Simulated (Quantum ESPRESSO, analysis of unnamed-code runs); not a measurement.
**Vibrations at N_Cl in AlClO (Pmmn) from displaced atoms (Quantum ESPRESSO)**

Aim: the highest vibrational modes at N_Cl in AlClO (Pmmn), charge −2, from forces under small displacements. Model: a cell of 48 host atoms with 1 Cl taken out and 1 N put in.

Program: Quantum ESPRESSO 7.5. Level of theory: Quantum ESPRESSO plane-wave DFT, PBEsol, GBRV 1.5 PBEsol potentials; relaxation and finite-displacement force constants of a defect supercell. Results are calculated unless marked as measured.

### 1. Starting point

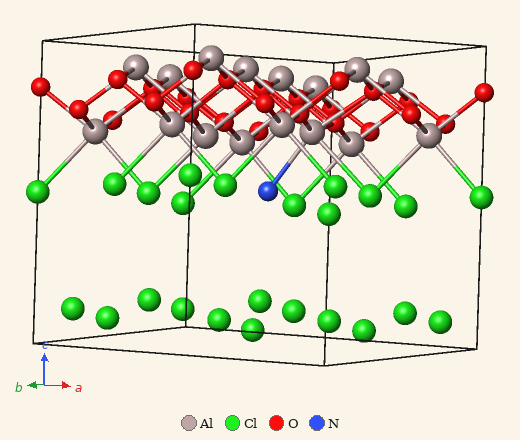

Start, viewed slightly off an axis; aluminium light grey, chlorine green, oxygen red, nitrogen blue. Bonds to atoms that aren't drawn are left out. Some periodic images of atoms are drawn too.

The cell holds 48 atoms: 16 Al, 15 Cl, 16 O and 1 N. Its edges and angles: a = 9.618 Å, b = 9.618 Å, c = 8.298 Å, α = 90.0°, β = 90.0°, γ = 81.5°. It derives from AlClO. Nearest the centre at fractional (0.500, 0.500, 0.699): N41 at 0.25 Å, Al25 at 2.26 Å, Al14 at 2.29 Å, O47 at 2.89 Å, Cl30 at 3.12 Å, Cl18 at 3.15 Å, O22 at 3.18 Å, O45 at 3.20 Å. The cell carries charge −2.

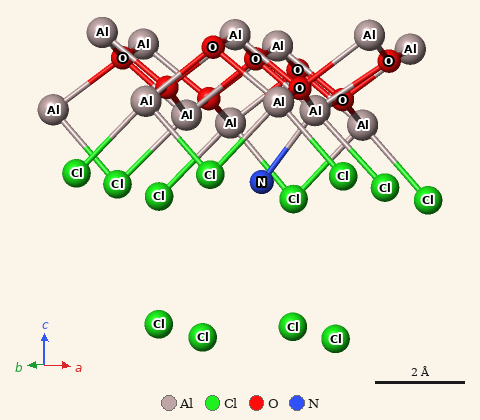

The atoms within 5 Å of the centre. Bonds to atoms that aren't drawn are left out.

The host's cell was relaxed beforehand at this level; the supercell's shortest repeat is 8.3 Å, and it is sampled at the zone centre.

### 2. Relaxation

Harmonic modes want a structure without forces; the start is slightly displaced and has no symmetry.

pw.in

```
&CONTROL
  calculation = 'relax'
  prefix = 'pwscf'
  outdir = './tmp'
  pseudo_dir = './pseudo'
  tprnfor = .true.
  disk_io = 'low'
  nstep = 90
  forc_conv_thr = 0.00047
  etot_conv_thr = 0.0001
/
&SYSTEM
  ibrav = 0
  nat = 48
  ntyp = 4
  ecutwfc = 45
  ecutrho = 360
  nbnd = 136
  occupations = 'smearing'
  smearing = 'fd'
  degauss = 0.00073499
  tot_charge = -2
  nosym = .true.
/
&ELECTRONS
  conv_thr = 5d-08
  electron_maxstep = 100
  mixing_beta = 0.5
/
&IONS
  ion_dynamics = 'bfgs'
/
ATOMIC_SPECIES
Al    26.9815 al_pbesol_v1.uspp.F.UPF
Cl    35.4500 cl_pbesol_v1.4.uspp.F.UPF
O     15.9990 o_pbesol_v1.2.uspp.F.UPF
N     14.0070 n_pbesol_v1.2.uspp.F.UPF
CELL_PARAMETERS angstrom
   6.2809274982    7.2839431068    0.0000000000
  -6.2809274982    7.2839431068    0.0000000000
   0.0000000000    0.0000000000    8.2984808296
ATOMIC_POSITIONS angstrom
Al    -1.5496186305    3.6462650190    7.4443371063
Al     1.5643003422    3.6312148797    7.4641406908
Al    -0.0013964997    1.8084606960    0.8450933683
Al    -0.0077044437    5.4756572859    0.8086456993
Cl     0.0002994676   -0.0059252986    5.8049807523
Cl     0.0099640604    3.6464522430    5.7979360187
Cl    -1.5498785107    1.8191278333    2.5037790946
Cl     1.5877559359    1.8112322549    2.5044450202
O     -1.5813701947    1.8316123691    7.9302399595
O      1.5577253863    1.8136955517    7.9209269859
O     -0.0090251162   -0.0204566744    0.3778990259
O     -0.0125411071    3.6457151241    0.3923771895
Al    -4.7067496333    7.2830147047    7.4784619102
Al    -1.6182080816    7.4267380885    7.4051666585
Al    -3.1195209524    5.4613994746    0.8216048436
Al    -3.1382130077    9.1101867450    0.8236483006
Cl    -3.1260217322    3.6428369164    5.7888460129
Cl    -3.1529088417    7.3047119565    5.8094496009
Cl    -4.6881220824    5.4425192441    2.4916556524
Cl    -1.5810867261    5.4571054605    2.5156117183
O     -4.6968418828    5.4494291978    7.9470045549
O     -1.5667046320    5.4760018860    7.8932476609
O     -3.1313317737    3.6474220024    0.3580897868
O     -3.1153681236    7.2719643944    0.3776561774
Al     1.4453494904    7.2306493605    7.5311097240
Al     4.7465421507    7.2765288325    7.4767051494
Al     3.1482251310    5.4540467682    0.8324929994
Al     3.1232043646    9.1040447551    0.7852837350
Cl     3.1280962142    3.6396498787    5.7974911955
Cl     3.1243318240    7.2906256318    5.8103660747
Cl     1.5645407468    5.4552172770    2.4976581190
Cl     4.7172248249    5.4479747206    2.4775087196
O      1.5656582129    5.4264468564    7.9024181876
O      4.7171044708    5.4596018637    7.9238982195
O      3.1521847395    3.6306055470    0.3879931389
O      3.1346656902    7.2739596782    0.3810609643
Al    -1.5358991084   10.9409540252    7.4854873791
Al     1.5648677567   10.9293974099    7.4743607695
Al     0.0111272418    9.0996904902    0.8209321455
Al     0.0082303228   12.7549976899    0.8235250922
N      0.2252633096    7.3146273161    5.9026528022
Cl    -0.0041422561   10.9426698493    5.7799718186
Cl    -1.5406703022    9.1285748959    2.4891454896
Cl     1.5873547584    9.0840689847    2.4886585926
O     -1.5673147026    9.1181070854    7.9049723436
O      1.5692940254    9.1099903721    7.9213254095
O      0.0040619149    7.2754442920    0.3925061458
O      0.0050063178   10.9445701192    0.4048201162
K_POINTS gamma
```

Run with:

```
$ OMP_NUM_THREADS=1 mpirun -n 4 pw.x -in pw.in > pw.out
```

The program printed:

```text
[shortened: banners, details of potentials and solvers, and blank lines are left out]
     gamma-point specific algorithms are used
     bravais-lattice index     =            0
     lattice parameter (alat)  =      18.1754  a.u.
     unit-cell volume          =    5124.0755 (a.u.)^3
     number of atoms/cell      =           48
     number of atomic types    =            4
     number of electrons       =       256.00
     number of Kohn-Sham states=          136
     kinetic-energy cutoff     =      45.0000  Ry
     charge density cutoff     =     360.0000  Ry
     scf convergence threshold =      5.0E-08
     mixing beta               =       0.5000
     number of iterations used =            8  plain     mixing
     energy convergence thresh.=      1.0E-04
     force convergence thresh. =      4.7E-04
     Exchange-correlation= SLA  PW   PSX  PSC
                           (   1   4  10   8   0   0   0)
     nstep                     =           90
     crystal axes: (cart. coord. in units of alat)
               a(1) = (   0.653039   0.757324   0.000000 )
               a(2) = (  -0.653039   0.757324   0.000000 )
               a(3) = (   0.000000   0.000000   0.862808 )
     PseudoPot. # 1 for Al read from file:
     al_pbesol_v1.uspp.F.UPF
     Pseudo is Ultrasoft + core correction, Zval =  3.0
[...]
PseudoPot. # 2 for Cl read from file:
     cl_pbesol_v1.4.uspp.F.UPF
     Pseudo is Ultrasoft + core correction, Zval =  7.0
[...]
PseudoPot. # 3 for O  read from file:
     o_pbesol_v1.2.uspp.F.UPF
     Pseudo is Ultrasoft + core correction, Zval =  6.0
[...]
PseudoPot. # 4 for N  read from file:
     n_pbesol_v1.2.uspp.F.UPF
     Pseudo is Ultrasoft + core correction, Zval =  5.0
     atomic species   valence    mass     pseudopotential
     Al                3.00    26.98150     Al( 1.00)
     Cl                7.00    35.45000     Cl( 1.00)
     O                 6.00    15.99900     O ( 1.00)
     N                 5.00    14.00700     N ( 1.00)
     No symmetry found
     site n.     atom                  positions (alat units)
         1        Al     tau(   1) = (  -0.1611166   0.3791085   0.7740007  )
         2        Al     tau(   2) = (   0.1626430   0.3775438   0.7760597  )
         3        Al     tau(   3) = (  -0.0001452   0.1880288   0.0878658  )
         4        Al     tau(   4) = (  -0.0008010   0.5693136   0.0840763  )
[...]
number of k points=     1  Fermi-Dirac smearing, width (Ry)=  0.0007
                       cart. coord. in units 2pi/alat
        k(    1) = (   0.0000000   0.0000000   0.0000000), wk =   2.0000000
     Dense  grid:   295524 G-vectors     FFT dimensions: ( 120, 120,  96)
     Smooth grid:   104520 G-vectors     FFT dimensions: (  80,  80,  72)
     starting charge     253.9622, renormalised to     256.0000
     Self-consistent Calculation
     iteration #  1     ecut=    45.00 Ry     beta= 0.50
     total energy              =   -1142.53075542 Ry
     estimated scf accuracy    <       7.04692559 Ry
     iteration #  2     ecut=    45.00 Ry     beta= 0.50
     total energy              =   -1141.93060860 Ry
     estimated scf accuracy    <      14.39756716 Ry
     iteration #  3     ecut=    45.00 Ry     beta= 0.50
     total energy              =   -1145.01744696 Ry
     estimated scf accuracy    <       2.57509741 Ry
[...]
c_bands:  2 eigenvalues not converged
[...]
[... 195 further cycles ...]
[...]
estimated scf accuracy    <       0.00000002 Ry
     iteration #  5     ecut=    45.00 Ry     beta= 0.50
     total energy              =   -1145.29706635 Ry
     estimated scf accuracy    <          3.8E-09 Ry
     iteration #  6     ecut=    45.00 Ry     beta= 0.50
     total energy              =   -1145.29706635 Ry
     estimated scf accuracy    <          1.1E-09 Ry
     iteration #  7     ecut=    45.00 Ry     beta= 0.50
     End of self-consistent calculation
          k = 0.0000 0.0000 0.0000 ( 13075 PWs)   bands (ev):
   -16.0698 -15.4522 -15.3735 -15.2244 -15.1020 -14.7355 -14.6463 -14.5213
   -14.4533 -14.3541 -14.1683 -13.9367 -13.8533 -13.6623 -13.6538 -13.2461
   -11.1084 -11.0066 -10.9039 -10.8967 -10.7873 -10.6971 -10.6214 -10.6015
   -10.5829 -10.5738 -10.5007 -10.3708 -10.2806 -10.2294 -10.1139  -5.8308
[...]
the Fermi energy is     7.0583 ev
!    total energy              =   -1145.29706635 Ry
     estimated scf accuracy    <          5.7E-11 Ry
     smearing contrib. (-TS)   =       0.00000000 Ry
     internal energy E=F+TS    =   -1145.29706635 Ry
     The total energy is F=E-TS. E is the sum of the following terms:
     one-electron contribution =    -667.98530390 Ry
     hartree contribution      =     464.65666267 Ry
     xc contribution           =    -334.34589419 Ry
     ewald contribution        =    -607.62253094 Ry
     convergence has been achieved in   7 iterations
     Forces acting on atoms (cartesian axes, Ry/au):
     atom    1 type  1   force =    -0.00019800   -0.00006377    0.00031420
     atom    2 type  1   force =    -0.00004070   -0.00024755    0.00008591
     atom    3 type  1   force =     0.00000823   -0.00000370    0.00038936
     atom    4 type  1   force =    -0.00033331   -0.00018435   -0.00028788
[...]
Total force =     0.002269     Total SCF correction =     0.000010
     Energy error            =      1.4E-05 Ry
     Gradient error          =      5.1E-04 Ry/Bohr
     number of scf cycles    =  26
     number of bfgs steps    =  25
     energy             old  =   -1145.2970523943 Ry
     energy             new  =   -1145.2970663486 Ry
     CASE: energy            _new < energy            _old
     new trust radius        =       0.0024429507 bohr
     new conv_thr            =       0.0000000005 Ry
ATOMIC_POSITIONS (angstrom)
Al              -1.5659207061        3.6922363168        7.4975954262
Al               1.5769382388        3.6908417379        7.4972053044
Al               0.0049639855        1.8557886242        0.8094462036
Al               0.0065686463        5.5354217165        0.8188740399
[...]
Self-consistent Calculation
     iteration #  1     ecut=    45.00 Ry     beta= 0.50
     total energy              =   -1145.29707285 Ry
     estimated scf accuracy    <       0.00000329 Ry
     iteration #  2     ecut=    45.00 Ry     beta= 0.50
     total energy              =   -1145.29707333 Ry
     estimated scf accuracy    <       0.00000036 Ry
     iteration #  3     ecut=    45.00 Ry     beta= 0.50
     total energy              =   -1145.29707339 Ry
     estimated scf accuracy    <       0.00000005 Ry
     iteration #  4     ecut=    45.00 Ry     beta= 0.50
     total energy              =   -1145.29707340 Ry
     estimated scf accuracy    <          5.7E-09 Ry
     iteration #  5     ecut=    45.00 Ry     beta= 0.50
     total energy              =   -1145.29707340 Ry
     estimated scf accuracy    <          7.3E-10 Ry
     iteration #  6     ecut=    45.00 Ry     beta= 0.50
     End of self-consistent calculation
          k = 0.0000 0.0000 0.0000 ( 13075 PWs)   bands (ev):
   -16.0690 -15.4521 -15.3732 -15.2235 -15.1011 -14.7359 -14.6460 -14.5217
   -14.4541 -14.3539 -14.1668 -13.9368 -13.8534 -13.6630 -13.6534 -13.2468
   -11.1082 -11.0056 -10.9029 -10.9004 -10.7869 -10.6964 -10.6204 -10.6006
   -10.5823 -10.5732 -10.5025 -10.3713 -10.2799 -10.2312 -10.1130  -5.8323
[...]
the Fermi energy is     7.0579 ev
!    total energy              =   -1145.29707340 Ry
     estimated scf accuracy    <          1.7E-10 Ry
     smearing contrib. (-TS)   =       0.00000000 Ry
     internal energy E=F+TS    =   -1145.29707340 Ry
     The total energy is F=E-TS. E is the sum of the following terms:
     one-electron contribution =    -668.00133594 Ry
     hartree contribution      =     464.66514415 Ry
     xc contribution           =    -334.34592797 Ry
     ewald contribution        =    -607.61495363 Ry
     convergence has been achieved in   6 iterations
     Forces acting on atoms (cartesian axes, Ry/au):
     atom    1 type  1   force =    -0.00011190   -0.00018696    0.00019815
     atom    2 type  1   force =     0.00008169   -0.00027857    0.00011512
     atom    3 type  1   force =    -0.00009049   -0.00000173    0.00030840
     atom    4 type  1   force =    -0.00025251   -0.00005347   -0.00016737
[...]
Total force =     0.001692     Total SCF correction =     0.000017
     Energy error            =      7.0E-06 Ry
     Gradient error          =      4.6E-04 Ry/Bohr
     bfgs converged in  27 scf cycles and  26 bfgs steps
     (criteria: energy <  1.0E-04 Ry, force <  4.7E-04 Ry/Bohr)
     End of BFGS Geometry Optimization
     Final energy             =   -1145.2970733981 Ry
Begin final coordinates
ATOMIC_POSITIONS (angstrom)
Al              -1.5659207061        3.6922363168        7.4975954262
Al               1.5769382388        3.6908417379        7.4972053044
Al               0.0049639855        1.8557886242        0.8094462036
Al               0.0065686463        5.5354217165        0.8188740399
[...]
End final coordinates
   JOB DONE.
```

It took 8.6 min on 4 MPI ranks of Arm Neoverse V2, shared host; peak memory 1.6 GiB.

Relaxation path (22 of 27):

| step | energy less that of the first step (eV) |
| --- | --- |
| 0 | 0.0000 |
| 1 | -1.9276 |
| 2 | -3.2780 |
| 4 | -3.9749 |
| 5 | -4.0623 |
| 6 | -4.1281 |
| 7 | -4.1642 |
| 9 | -4.2152 |
| 10 | -4.2319 |
| 11 | -4.2453 |
| 12 | -4.2564 |
| 14 | -4.2706 |
| 15 | -4.2753 |
| 16 | -4.2792 |
| 17 | -4.2826 |
| 19 | -4.2875 |
| 20 | -4.2890 |
| 21 | -4.2899 |
| 22 | -4.2905 |
| 24 | -4.2913 |
| 25 | -4.2915 |
| 26 | -4.2916 |

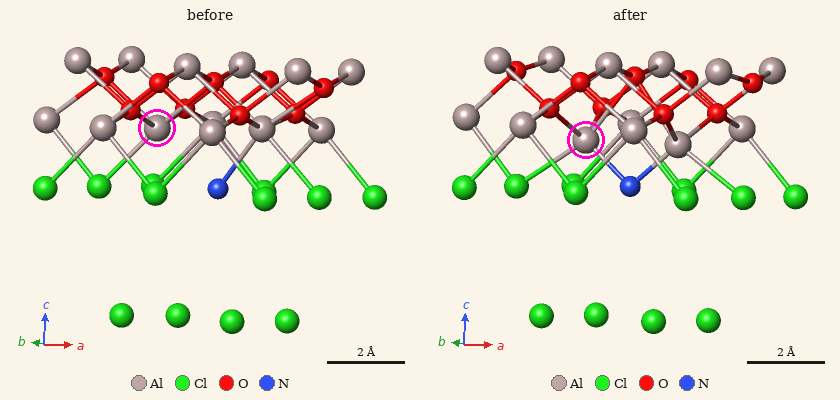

Before and after: the atoms that start within 5 Å of the centre. Al14, which moves most, is ringed if it is among them. Bonds to atoms that aren't drawn are left out.

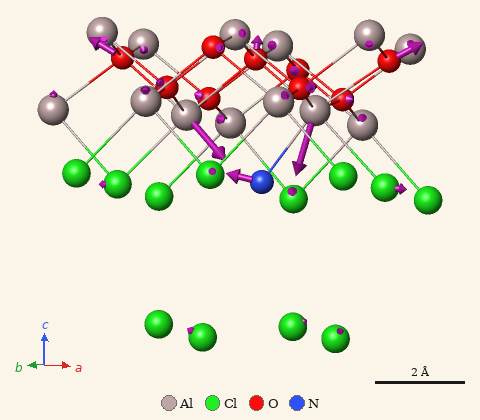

Displacements in the relaxation near the centre, exaggerated; the longest in the cell stands for 0.47 Å. Bonds to atoms that aren't drawn are left out.

The atoms that moved most (Å):

| atom | dx | dy | dz | length |
| --- | --- | --- | --- | --- |
| Al14 | 0.318 | -0.143 | -0.310 | 0.466 |
| Al25 | -0.133 | 0.054 | -0.432 | 0.456 |
| O24 | -0.228 | 0.013 | 0.128 | 0.262 |
| O36 | 0.216 | 0.011 | 0.120 | 0.247 |
| N41 | -0.218 | -0.031 | 0.048 | 0.225 |
| O47 | 0.005 | 0.009 | 0.121 | 0.122 |
| O33 | 0.060 | 0.082 | 0.017 | 0.103 |
| Cl30 | 0.095 | -0.005 | -0.007 | 0.095 |

First to last step the energy falls by 4.292 eV; the largest move, 0.47 Å, is that of Al14.

### 3. Displaced atoms

Forces at +u and −u give one row of force constants by a central difference; the threshold is tighter, since small differences of forces are read.

3 atoms, the light atom and those nearest to it (Al14, Al25 and N41) are moved by ±0.015 Å along x, y and z, one at a time: 18 runs. The first:

pw.in

```
&CONTROL
  calculation = 'scf'
  prefix = 'pwscf'
  outdir = './tmp'
  pseudo_dir = './pseudo'
  tprnfor = .true.
  disk_io = 'low'
/
&SYSTEM
  ibrav = 0
  nat = 48
  ntyp = 4
  ecutwfc = 45
  ecutrho = 360
  nbnd = 136
  occupations = 'smearing'
  smearing = 'fd'
  degauss = 0.00073499
  tot_charge = -2
  nosym = .true.
/
&ELECTRONS
  conv_thr = 1d-09
  electron_maxstep = 100
  mixing_beta = 0.5
  startingpot = 'file'
  startingwfc = 'file'
/
ATOMIC_SPECIES
Al    26.9815 al_pbesol_v1.uspp.F.UPF
Cl    35.4500 cl_pbesol_v1.4.uspp.F.UPF
O     15.9990 o_pbesol_v1.2.uspp.F.UPF
N     14.0070 n_pbesol_v1.2.uspp.F.UPF
CELL_PARAMETERS angstrom
   6.2809274982    7.2839431068    0.0000000000
  -6.2809274982    7.2839431068    0.0000000000
   0.0000000000    0.0000000000    8.2984808296
ATOMIC_POSITIONS angstrom
Al    -1.5659207061    3.6922363168    7.4975954262
Al     1.5769382388    3.6908417379    7.4972053044
[... 11 atom lines left out ...]
Al    -1.2853182081    7.2842258572    7.0953752720
[... 7 atom lines left out ...]
O     -1.6140924115    5.5114990154    7.9213019329
[... 2 atom lines left out ...]
Al     1.3123786020    7.2851116113    7.0986285104
[... 15 atom lines left out ...]
N      0.0072403079    7.2832857707    5.9504273506
[... 3 atom lines left out ...]
O     -1.6133815154    9.0581163987    7.9206244987
[... 1 atom line left out ...]
O      0.0093963434    7.2847949889    0.5138654748
O      0.0047261754   10.8682338399    0.3942989595
K_POINTS gamma
```

The program printed:

```text
[shortened: banners, details of potentials and solvers, and blank lines are left out]
[banner, memory and clock lines left out]
     gamma-point specific algorithms are used
     bravais-lattice index     =            0
     lattice parameter (alat)  =      18.1754  a.u.
     unit-cell volume          =    5124.0755 (a.u.)^3
     number of atoms/cell      =           48
     number of atomic types    =            4
     number of electrons       =       256.00
     number of Kohn-Sham states=          136
     kinetic-energy cutoff     =      45.0000  Ry
     charge density cutoff     =     360.0000  Ry
     scf convergence threshold =      1.0E-09
     mixing beta               =       0.5000
     number of iterations used =            8  plain     mixing
     Exchange-correlation= SLA  PW   PSX  PSC
                           (   1   4  10   8   0   0   0)
     crystal axes: (cart. coord. in units of alat)
               a(1) = (   0.653039   0.757324   0.000000 )
[...]
The initial density is read from file :
     ./tmp/pwscf.save/charge-density
     Self-consistent Calculation
     iteration #  1     ecut=    45.00 Ry     beta= 0.50
     total energy              =   -1145.29659079 Ry
     estimated scf accuracy    <       0.00082758 Ry
     iteration #  2     ecut=    45.00 Ry     beta= 0.50
[...]
total energy              =   -1145.29687258 Ry
     estimated scf accuracy    <          3.5E-09 Ry
     iteration #  8     ecut=    45.00 Ry     beta= 0.50
[...]
k = 0.0000 0.0000 0.0000 ( 13075 PWs)   bands (ev):
   -16.0670 -15.4511 -15.3724 -15.2243 -15.0955 -14.7349 -14.6455 -14.5305
[...]
the Fermi energy is     7.0611 ev
!    total energy              =   -1145.29687258 Ry
     estimated scf accuracy    <          6.1E-10 Ry
[...]
convergence has been achieved in   8 iterations
     Forces acting on atoms (cartesian axes, Ry/au):
     atom    1 type  1   force =    -0.00016976   -0.00007158    0.00024749
[...]
Total force =     0.019586     Total SCF correction =     0.000070
```

Elapsed: 20 s, on 4 MPI ranks; peak memory 1.4 GiB; 80 s of CPU time.

Force on N41 when it is itself moved (eV/Å):

| move | Fx | Fy | Fz |
| --- | --- | --- | --- |
| −x | 0.4687 | 0.0027 | -0.0199 |
| +x | -0.4776 | 0.0024 | -0.0197 |
| −y | -0.0044 | 0.0432 | -0.0052 |
| +y | -0.0046 | -0.0381 | -0.0059 |
| −z | -0.0046 | 0.0029 | 0.3222 |
| +z | -0.0044 | 0.0023 | -0.3471 |

The 18 runs took 6.2 min together.

### 4. The modes

The force constants among the moved atoms are symmetrised, corrected on the diagonal by the sum over all atoms, weighted by the masses and diagonalised.

Frequencies (cm⁻¹): 195, 219, 260, 269, 303, 338, 430, 817, 918.

The highest, neighbours within 1.3 cm⁻¹ together:

| mode (cm⁻¹) | modes | mostly on | share |
| --- | --- | --- | --- |
| 918 | 1 | N41 | 0.71 |
| 817 | 1 | N41 | 0.58 |
| 430 | 1 | 2 Al atoms | 0.86 |
| 338 | 1 | 2 Al atoms | 0.81 |
| 303 | 1 | 2 Al atoms | 1.00 |
| 269 | 1 | 2 Al atoms | 0.72 |
| 260 | 1 | 2 Al atoms | 0.99 |
| 219 | 1 | 2 Al atoms | 0.72 |

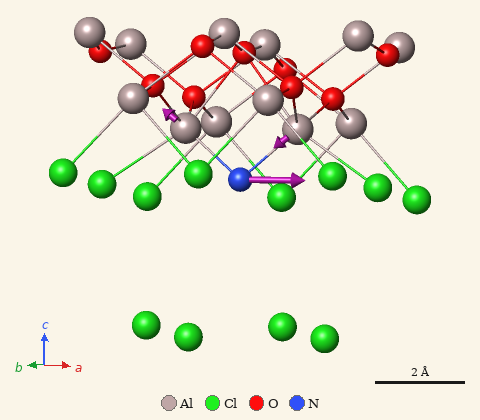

Displacements in the mode at 918 cm⁻¹; arrows are exaggerated. Bonds to atoms that aren't drawn are left out.

With one mass changed (modes that lie mostly on that atom and can be followed):

| atom | new mass (u) | mode (cm⁻¹) | with the new mass (cm⁻¹) | old over new |
| --- | --- | --- | --- | --- |
| N41 | 15.000 | 918 | 896 | 1.024 |
| N41 | 15.000 | 817 | 801 | 1.020 |
| N41 | 15.000 | 195 | 190 | 1.028 |

### 5. What came out

```
atoms displaced      : 3
highest modes        : 918, 817, 430, 338 cm⁻¹
highest mode lies on : N41, share 0.71
```

**Reading.** The highest mode lies at 918 cm⁻¹, with a share of 0.71 on N41. In the relaxed cell the nearest neighbours of N41 are Al14 at 1.74 Å, Al25 at 1.74 Å and O47 at 2.86 Å. A mass of 15.00 u on N41 moves the 918 cm⁻¹ mode to 896 cm⁻¹, a ratio of 1.024 against 1.035 for the atom alone on a fixed wall. The host's spectrum isn't part of this session; modes inside it are discrete here only because the other atoms are held. The runs told in this session's steps took 15 min of wall time together, on 4 MPI ranks. Limits: harmonic modes at zero temperature, one cell at the zone centre, and PBEsol's own bond lengths, which move frequencies by a few per cent; hydrogen in a bridge or a short hydrogen bond is strongly anharmonic, and modes on the outer displaced atoms depend on the cut.

[Logs are printed without paths, hosts, clocks, repeated set-up lines and the standing remarks that a program may print on its own settings, such as how far it seeks lower states.]

[Hosts, paths, dates, database ids (printed as entryN), source tags and the programs' standing remarks are cut or masked in the printed files.]
